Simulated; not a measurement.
**Geometry relaxation, with input and output: Si (part 1 of 2)**

Si (slab, 8 atoms in the cell), computed with DFT PBE+D3(BJ), scalar-relativistic, plane waves, PAW, PAW set soft_1, no spin polarisation.

The structure derives from a Materials Project entry. The input holds or restrains some coordinates. Forces given for the steps count only the free coordinates.

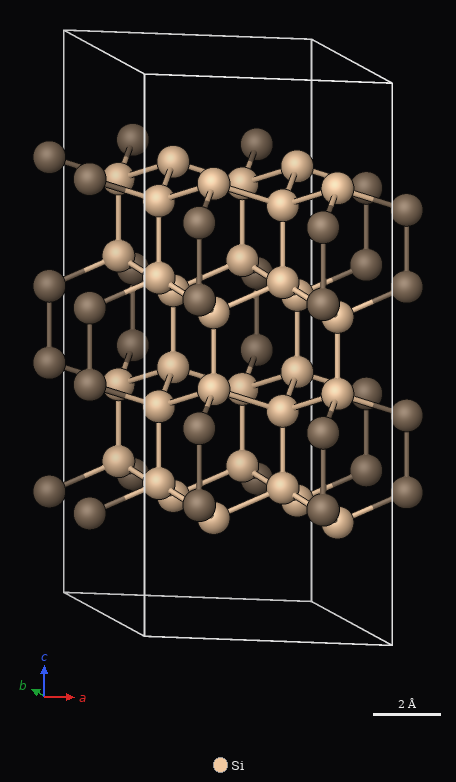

Figure 1. The structure as given in the input (ball-and-stick view of the 2 × 2 repeat of the cell, with the vacuum cut short, seen slightly off an axis; neighbours outside the cell are drawn fainter). An atom can appear more than once, as a periodic image.

Input
```yaml
crystal:
  lattice:
    - [3.8155170209, 0.0, 0.0]
    - [-1.9077585104, 3.3043346686, 0.0]
    - [0.0, 0.0, 24.2660691651]
  atoms:
    - { symbol: Si, position: [0.6666666667, 0.3333333333, 0.2884686412] }
    - { symbol: Si, position: [0.3333333333, 0.6666666667, 0.3212990714] }
    - { symbol: Si, position: [0.3333333333, 0.6666666667, 0.4185460703] }
    - { symbol: Si, position: [0.6666666667, 0.3333333333, 0.4513765005] }
    - { symbol: Si, position: [0.6666666667, 0.3333333333, 0.5486234995] }
    - { symbol: Si, position: [0.3333333333, 0.6666666667, 0.5814539297] }
    - { symbol: Si, position: [0.3333333333, 0.6666666667, 0.6787009286] }
    - { symbol: Si, position: [0.6666666667, 0.3333333333, 0.7115313588] }
basis:
  ecutwfc: 420
kpoints:
  mp_grid: { grid: [9, 9, 1] }
hamiltonian:
  xc: pbe
  pseudopotentials: { kind: paw, paw: { folder: soft_1 } }
  dispersion: d3bj
scf:
  occupations: { method: gaussian, width: 0.05 }
output:
  forces: true
  eigenvalues: true
relax:
  adjacent_minimum: "off"
  f_tol: 0.03
  max_steps: 50
  constraints: [{ sites: [0, 1, 2, 3] }]
efield:
  axis: 3
  dipole_correction: true
  ramp_width: 0.04
```

Run as:
```bash
dft run input.yaml --threads 1 --pin off --max-ram 3072MiB --backend cpu --events-out ev --progress --plain --runs-dir out
```

The program's output
```
Engine: dft, aarch64-unknown-linux-gnu
Pseudopotentials: kind: paw
Pseudopotential: Si, paw, valence charge 4, recommended cutoff 420 eV (normal), [file]
Functional definition: PBE
  parameter kappa = 0.804
  parameter beta = 0.06672455060314922
  exchange = pbe_x(kappa = kappa, mu = beta*pi^2/3)
  correlation = pbe_c(beta = beta)
Crystal: 8 atoms, lattice volume = 305.940 Å³
Basis set: ecut = 420 eV, 5949 PW (Γ), exchange–correlation on 54×54×360 points (8 copies of the dense FFT grid, shifted against one another)
Bands: 24, of which v1, the nominal top of the filled ones, is band 16 counted from 1 (15 counted from 0)
Symmetry: 6 space group operations
k-points: 12 of 81 (time reversal used)
Non-local potential: Si, projectors of the file, l = 0: 2, l = 1: 2, l = 2: 1
PAW form: soft (Blöchl's): semilocal exchange-correlation on the pseudo side does not see the compensation charge
PAW one-centre angular grid: Si, 110 points (default); XC on 64 Gauss nodes
Initial density: superposition of atomic densities (neutral atoms: chi_scale 0, normalization atom)
Initial wavefunctions: pseudopotential atomic-orbital guess
Functional: x = pbe(κ = 0.804, μ = 0.2195149727645171), c = pbe(β = 0.06672455060314922)
SCF iter   1: F=—  HF=-5086.951684 eV  |F-HF|=—  |Δ(HF+E_count)|=         —  Δρ=3.22e-2  dr2=4.06e0  ethr=3.10e-3  p=0.000 e·Å  D=3.92e-15 V/Å  ΔV_dip=-0.00 eV  dr2_dipole=7.83e-8  V_vac-E_F(+/−)=6.37/6.37 eV  ⟨swp⟩=10.3  Hψ=2259  notcnv=0  defer=2
efield: sawtooth ramp at fractional position 0.9800 (placed from the atoms, in the widest stretch of the axis that holds none; the zero of the levels goes with the place), width 0.0400; the density the first Hamiltonian is built on has a dipole p = 0.000 e·Å; the dipole correction subtracts the counter field D = 3.92e-15 V/Å, which shifts the + side's vacuum level by -0.00 eV against the − side's; the planar-averaged density in the ramp window peaks in size at 9.3e-8 e/Å³
preconditioner: auto → LDOS  [insulator: Δε(μ)=0.129 eV  Ē_g=7.656 eV  σ=0.050 eV  W_gap=0.93  n_scr=14 (ndim 8)  ℏωp=12.0 eV  f_vac=0.396  D(μ)=1.68/eV (n_scr^D=6)  ε∞_Penn≈3.5  β→1.0]
SCF iter   2: F=—  HF=-5086.079014 eV  |F-HF|=—  |Δ(HF+E_count)|=   8.73e-1  Δρ=7.54e-3  dr2=2.66e-1  ethr=3.10e-3  p=0.000 e·Å  D=4.88e-5 V/Å  ΔV_dip=-0.00 eV  dr2_dipole=1.65e-5  V_vac-E_F(+/−)=4.90/4.90 eV  ⟨swp⟩=3.1  Hψ=713  notcnv=0  defer=25
SCF iter   3: F=—  HF=-5086.037647 eV  |F-HF|=—  |Δ(HF+E_count)|=   4.14e-2  Δρ=2.22e-3  dr2=5.44e-2  ethr=8.32e-4  p=0.000 e·Å  D=1.28e-5 V/Å  ΔV_dip=-0.00 eV  dr2_dipole=1.73e-6  V_vac-E_F(+/−)=5.06/5.06 eV  ⟨swp⟩=2.9  Hψ=585  notcnv=0  defer=25
SCF iter   4: F=—  HF=-5086.026534 eV  |F-HF|=—  |Δ(HF+E_count)|=   1.11e-2  Δρ=6.48e-4  dr2=5.07e-3  ethr=1.70e-4  p=-0.000 e·Å  D=-3.55e-6 V/Å  ΔV_dip=0.00 eV  dr2_dipole=5.11e-6  V_vac-E_F(+/−)=4.92/4.92 eV  ⟨swp⟩=3.2  Hψ=595  notcnv=0  defer=25
SCF iter   5: F=—  HF=-5086.025450 eV  |F-HF|=—  |Δ(HF+E_count)|=   1.08e-3  Δρ=2.00e-4  dr2=7.26e-4  ethr=1.58e-5  p=0.000 e·Å  D=1.70e-5 V/Å  ΔV_dip=-0.00 eV  dr2_dipole=1.07e-5  V_vac-E_F(+/−)=4.84/4.84 eV  ⟨swp⟩=2.5  Hψ=458  notcnv=0  defer=25
SCF iter   6: F=—  HF=-5086.025364 eV  |F-HF|=—  |Δ(HF+E_count)|=   8.66e-5  Δρ=8.29e-5  dr2=8.56e-5  ethr=2.27e-6  p=-0.000 e·Å  D=-9.57e-6 V/Å  ΔV_dip=0.00 eV  dr2_dipole=5.03e-6  V_vac-E_F(+/−)=4.81/4.81 eV  ⟨swp⟩=2.6  Hψ=446  notcnv=0  defer=25
SCF iter   7: F=-5086.025356 eV  HF=-5086.025360 eV  |F-HF|=4.13e-6  |Δ(HF+E_count)|=   3.90e-6  Δρ=3.83e-5  dr2=1.08e-5  ethr=7.03e-8  p=0.000 e·Å  D=3.99e-6 V/Å  ΔV_dip=-0.00 eV  dr2_dipole=4.85e-7  V_vac-E_F(+/−)=4.80/4.80 eV  ⟨swp⟩=16.0  Hψ=2121  notcnv=0
SCF 1 converged in 7 iterations: F = -5086.025356 eV  dr2 = 1.08e-5
  greatest PAW one-centre occupation: 0.658 electrons in one spin orbital (limit 2), on the Si atom at site 7 (counted from 0), in its partial waves of l = 0
relax step   1: F+E_penalty+E_count = -5086.02535562 eV  Δ(F+E_penalty+E_count) = +0.000e0 eV  max|allowed force component| = 7.002e-1 eV/Å  Δτ_max = 0.0000 Å  (7 SCF iters, dr2 threshold 2.25e-5 eV, accepted)
Initial density: handed on by an earlier stage of this run
Initial wavefunctions: those handed on with the density
iter 1 solved again at ethr=2.24e-3 eV; its pass at ethr=3.10e-3 eV (dr2=7.18e-1 eV) is discarded
SCF iter   1: F=—  HF=-5086.061629 eV  |F-HF|=—  |Δ(HF+E_count)|=         —  Δρ=2.55e-3  dr2=6.42e-1  ethr=2.24e-3  p=0.000 e·Å  D=3.95e-6 V/Å  ΔV_dip=-0.00 eV  dr2_dipole=5.89e-1  V_vac-E_F(+/−)=4.76/4.76 eV  ⟨swp⟩=1.2  Hψ=991  notcnv=0  defer=26
efield: sawtooth ramp at fractional position 0.9800 (handed on by an earlier solve), width 0.0400; the density the first Hamiltonian is built on has a dipole p = 0.000 e·Å; the dipole correction subtracts the counter field D = 3.95e-6 V/Å, which shifts the + side's vacuum level by -0.00 eV against the − side's; the planar-averaged density in the ramp window peaks in size at 7.0e-7 e/Å³
preconditioner: auto → LDOS  [insulator: Δε(μ)=0.108 eV  Ē_g=7.507 eV  σ=0.050 eV  W_gap=0.86  n_scr=14 (ndim 8)  ℏωp=12.0 eV  f_vac=0.413  D(μ)=3.22/eV (n_scr^D=10)  ε∞_Penn≈3.6  β→1.0]
SCF iter   2: F=—  HF=-5086.065390 eV  |F-HF|=—  |Δ(HF+E_count)|=   3.76e-3  Δρ=2.93e-3  dr2=1.02e0  ethr=2.01e-3  p=0.014 e·Å  D=8.15e-3 V/Å  ΔV_dip=-0.20 eV  dr2_dipole=9.11e-1  V_vac-E_F(+/−)=4.66/4.86 eV  ⟨swp⟩=1.0  Hψ=262  notcnv=0  defer=26
SCF iter   3: F=—  HF=-5086.054366 eV  |F-HF|=—  |Δ(HF+E_count)|=   1.10e-2  Δρ=1.84e-4  dr2=2.43e-4  ethr=2.01e-3  p=0.006 e·Å  D=3.63e-3 V/Å  ΔV_dip=-0.09 eV  dr2_dipole=1.51e-4  V_vac-E_F(+/−)=4.72/4.81 eV  ⟨swp⟩=1.0  Hψ=262  notcnv=0  defer=26
SCF iter   4: F=—  HF=-5086.054223 eV  |F-HF|=—  |Δ(HF+E_count)|=   1.42e-4  Δρ=5.20e-5  dr2=7.46e-5  ethr=7.60e-7  p=0.006 e·Å  D=3.62e-3 V/Å  ΔV_dip=-0.09 eV  dr2_dipole=5.90e-5  V_vac-E_F(+/−)=4.73/4.81 eV  ⟨swp⟩=2.0  Hψ=476  notcnv=0  defer=26
SCF iter   5: F=-5086.054216 eV  HF=-5086.054224 eV  |F-HF|=7.99e-6  |Δ(HF+E_count)|=   9.73e-7  Δρ=1.68e-5  dr2=5.30e-6  ethr=9.58e-8  p=0.006 e·Å  D=3.65e-3 V/Å  ΔV_dip=-0.09 eV  dr2_dipole=3.74e-6  V_vac-E_F(+/−)=4.73/4.81 eV  ⟨swp⟩=15.0  Hψ=1744  notcnv=0
SCF 2 converged in 5 iterations: F = -5086.054216 eV  dr2 = 5.30e-6
  greatest PAW one-centre occupation: 0.658 electrons in one spin orbital (limit 2), on the Si atom at site 0 (counted from 0), in its partial waves of l = 0
relax step   2: F+E_penalty+E_count = -5086.05421623 eV  Δ(F+E_penalty+E_count) = -2.886e-2 eV  max|allowed force component| = 2.878e-1 eV/Å  Δτ_max = 0.0727 Å  (5 SCF iters, dr2 threshold 3.06e-5 eV, accepted)
SCF iter   1: F=—  HF=-5086.059363 eV  |F-HF|=—  |Δ(HF+E_count)|=         —  Δρ=1.08e-3  dr2=1.00e-1  ethr=3.06e-3  p=0.006 e·Å  D=3.65e-3 V/Å  ΔV_dip=-0.09 eV  dr2_dipole=8.55e-2  V_vac-E_F(+/−)=4.71/4.80 eV  ⟨swp⟩=2.0  Hψ=542  notcnv=0  defer=23
efield: sawtooth ramp at fractional position 0.9800 (handed on by an earlier solve), width 0.0400; the density the first Hamiltonian is built on has a dipole p = 0.006 e·Å; the dipole correction subtracts the counter field D = 3.65e-3 V/Å, which shifts the + side's vacuum level by -0.09 eV against the − side's; the planar-averaged density in the ramp window peaks in size at 8.5e-7 e/Å³
preconditioner: auto → LDOS  [insulator: Δε(μ)=0.091 eV  Ē_g=7.508 eV  σ=0.050 eV  W_gap=0.78  n_scr=14 (ndim 8)  ℏωp=12.0 eV  f_vac=0.413  D(μ)=3.54/eV (n_scr^D=10)  ε∞_Penn≈3.6  β→1.0]
SCF iter   2: F=—  HF=-5086.059746 eV  |F-HF|=—  |Δ(HF+E_count)|=   3.83e-4  Δρ=1.01e-3  dr2=1.13e-1  ethr=3.13e-4  p=0.011 e·Å  D=6.43e-3 V/Å  ΔV_dip=-0.16 eV  dr2_dipole=9.95e-2  V_vac-E_F(+/−)=4.68/4.84 eV  ⟨swp⟩=1.1  Hψ=385  notcnv=0  defer=24
SCF iter   3: F=—  HF=-5086.058600 eV  |F-HF|=—  |Δ(HF+E_count)|=   1.15e-3  Δρ=9.57e-5  dr2=1.32e-4  ethr=3.13e-4  p=0.008 e·Å  D=4.95e-3 V/Å  ΔV_dip=-0.12 eV  dr2_dipole=6.87e-5  V_vac-E_F(+/−)=4.70/4.82 eV  ⟨swp⟩=1.0  Hψ=264  notcnv=0  defer=24
SCF iter   4: F=—  HF=-5086.058467 eV  |F-HF|=—  |Δ(HF+E_count)|=   1.33e-4  Δρ=1.60e-5  dr2=1.81e-6  ethr=4.13e-7  p=0.009 e·Å  D=5.03e-3 V/Å  ΔV_dip=-0.12 eV  dr2_dipole=2.45e-7  V_vac-E_F(+/−)=4.70/4.82 eV  ⟨swp⟩=2.2  Hψ=444  notcnv=0  defer=24
SCF iter   5: F=-5086.058465 eV  HF=-5086.058467 eV  |F-HF|=2.47e-6  |Δ(HF+E_count)|=   5.88e-7  Δρ=6.22e-6  dr2=1.82e-6  ethr=5.66e-9  p=0.008 e·Å  D=5.03e-3 V/Å  ΔV_dip=-0.12 eV  dr2_dipole=8.18e-7  V_vac-E_F(+/−)=4.70/4.82 eV  ⟨swp⟩=13.8  Hψ=1703  notcnv=0
SCF 3 converged in 5 iterations: F = -5086.058465 eV  dr2 = 1.82e-6
relax step   3: F+E_penalty+E_count = -5086.05846484 eV  Δ(F+E_penalty+E_count) = -4.249e-3 eV  max|allowed force component| = 2.573e-2 eV/Å  Δτ_max = 0.0283 Å  (5 SCF iters, dr2 threshold 5.18e-6 eV, accepted)
iter 1 solved again at ethr=6.49e-9 eV; its pass at ethr=3.10e-3 eV (dr2=2.08e-6 eV) is discarded
SCF iter   1: F=—  HF=-5086.058539 eV  |F-HF|=—  |Δ(HF+E_count)|=         —  Δρ=6.53e-6  dr2=2.09e-6  ethr=6.49e-9  p=0.008 e·Å  D=5.03e-3 V/Å  ΔV_dip=-0.12 eV  dr2_dipole=1.05e-6  V_vac-E_F(+/−)=4.70/4.82 eV  ⟨swp⟩=1.0  Hψ=864  notcnv=0
efield: sawtooth ramp at fractional position 0.9800 (handed on by an earlier solve), width 0.0400; the density the first Hamiltonian is built on has a dipole p = 0.008 e·Å; the dipole correction subtracts the counter field D = 5.03e-3 V/Å, which shifts the + side's vacuum level by -0.12 eV against the − side's; the planar-averaged density in the ramp window peaks in size at 8.6e-7 e/Å³
preconditioner: auto → LDOS  [insulator: Δε(μ)=0.090 eV  Ē_g=7.508 eV  σ=0.050 eV  W_gap=0.78  n_scr=14 (ndim 8)  ℏωp=12.0 eV  f_vac=0.413  D(μ)=3.64/eV (n_scr^D=10)  ε∞_Penn≈3.6  β→1.0]
SCF iter   2: F=—  HF=-5086.058467 eV  |F-HF|=—  |Δ(HF+E_count)|=   7.20e-5  Δρ=4.23e-6  dr2=1.38e-6  ethr=6.49e-9  p=0.008 e·Å  D=5.02e-3 V/Å  ΔV_dip=-0.12 eV  dr2_dipole=1.19e-6  V_vac-E_F(+/−)=4.70/4.82 eV  ⟨swp⟩=1.2  Hψ=280  notcnv=0
SCF iter   3: F=—  HF=-5086.058467 eV  |F-HF|=—  |Δ(HF+E_count)|=   1.78e-8  Δρ=1.77e-6  dr2=1.77e-7  ethr=4.32e-9  p=0.008 e·Å  D=5.03e-3 V/Å  ΔV_dip=-0.12 eV  dr2_dipole=1.03e-7  V_vac-E_F(+/−)=4.70/4.82 eV  ⟨swp⟩=1.0  Hψ=264  notcnv=0
SCF iter   4: F=-5086.058467 eV  HF=-5086.058467 eV  |F-HF|=1.77e-8  |Δ(HF+E_count)|=   1.25e-9  Δρ=9.26e-7  dr2=1.97e-8  ethr=3.13e-10  p=0.008 e·Å  D=5.03e-3 V/Å  ΔV_dip=-0.12 eV  dr2_dipole=1.11e-9  V_vac-E_F(+/−)=4.70/4.82 eV  ⟨swp⟩=5.3  Hψ=961  notcnv=0
SCF 4 converged in 4 iterations: F = -5086.058467 eV  dr2 = 1.97e-8
relax step   4: F+E_penalty+E_count = -5086.05846728 eV  Δ(F+E_penalty+E_count) = -2.435e-6 eV  max|allowed force component| = 2.557e-2 eV/Å  Δτ_max = 0.0000 Å  (4 SCF iters, accepted)
```

Time and hardware: a run of the PBE+D3(BJ) relaxation behind this (8 atoms in its input) needed 61 s of wall time on one thread of Arm Neoverse N1, with a peak memory of 0.42 GiB. The host was shared, and the program was a development build.
